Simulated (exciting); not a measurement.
System: Mo.

Input file:

```
<input>
  <title>Mo</title>
  <structure speciespath="./" tshift="false">
    <crystal scale="1">
      <basevect>-2.992965190616 2.992965190616 2.992965190616</basevect>
      <basevect>2.992965190616 -2.992965190616 2.992965190616</basevect>
      <basevect>2.992965190616 2.992965190616 -2.992965190616</basevect>
    </crystal>
    <species speciesfile="Mo.xml" rmt="2.3">
      <atom coord="0.000000000000 0.000000000000 0.000000000000"/>
    </species>
  </structure>
  <groundstate do="fromscratch" ngridk="12 12 12" rgkmax="9" gmaxvr="14" lmaxapw="10" lmaxmat="10" lmaxvr="8" xctype="GGA_PBE" stype="Gaussian" swidth="0.00055124" nempty="12" ValenceRelativity="iora*" epsengy="1e-05" epspot="1e-05" maxscl="60" tforce="true" outputlevel="normal"/>
  <properties>
    <chargedensityplot>
      <plot3d>
        <box grid="14 14 14">
          <origin coord="0 0 0"/>
          <point coord="1 0 0"/>
          <point coord="0 1 0"/>
          <point coord="0 0 1"/>
        </box>
      </plot3d>
    </chargedensityplot>
    <elfplot>
      <plot3d>
        <box grid="14 14 14">
          <origin coord="0 0 0"/>
          <point coord="1 0 0"/>
          <point coord="0 1 0"/>
          <point coord="0 0 1"/>
        </box>
      </plot3d>
    </elfplot>
    <exccplot>
      <plot3d>
        <box grid="14 14 14">
          <origin coord="0 0 0"/>
          <point coord="1 0 0"/>
          <point coord="0 1 0"/>
          <point coord="0 0 1"/>
        </box>
      </plot3d>
    </exccplot>
  </properties>
</input>
```

Command:

```sh
OMP_NUM_THREADS=1 exciting_smp
```

Below, planes, directions and counts refer to the conventional cell (a = 3.17 Å, b = 3.17 Å, c = 3.17 Å, α = 90.00°, β = 90.00°, γ = 90.00°).

Space group Im-3m; a structure from a database of computed crystals, not necessarily the ambient phase.

Level of theory: exciting sodium, Kohn-Sham DFT of a periodic cell, PBE, all-electron LAPW+lo, shipped species files.

**Predict the electron density and electron localisation function between the atoms.**

Mo–Mo (2.74 Å): ρ at the midpoint is about 0.37 e/Å³; the ELF is about 0.30 at the midpoint (no localised pair shows between them).

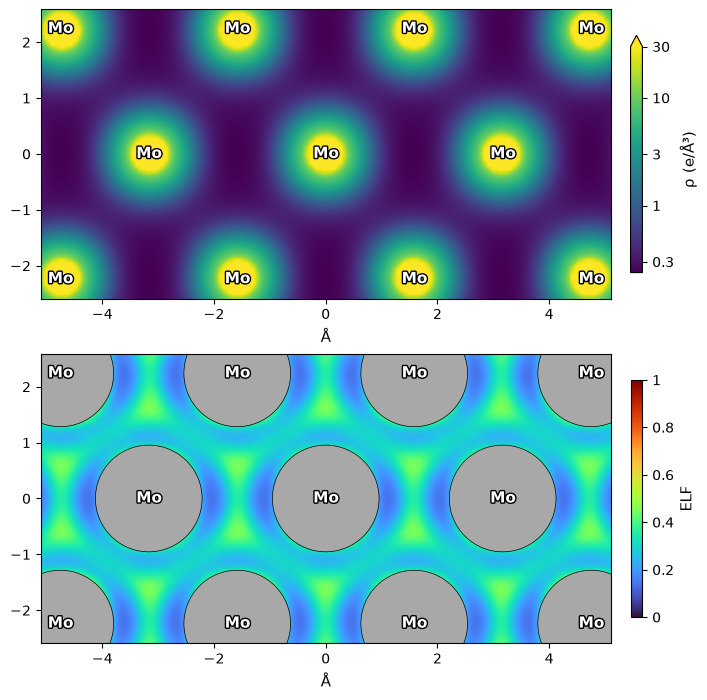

Computed electron density and electron localisation function on the (011̄) plane of the conventional cell, in this order. Grey discs cover the atomic cores in the ELF map. 

The PBE single point behind this needed 28 s of wall time on one thread of Arm Neoverse V2. The host was shared, so the time is rough.
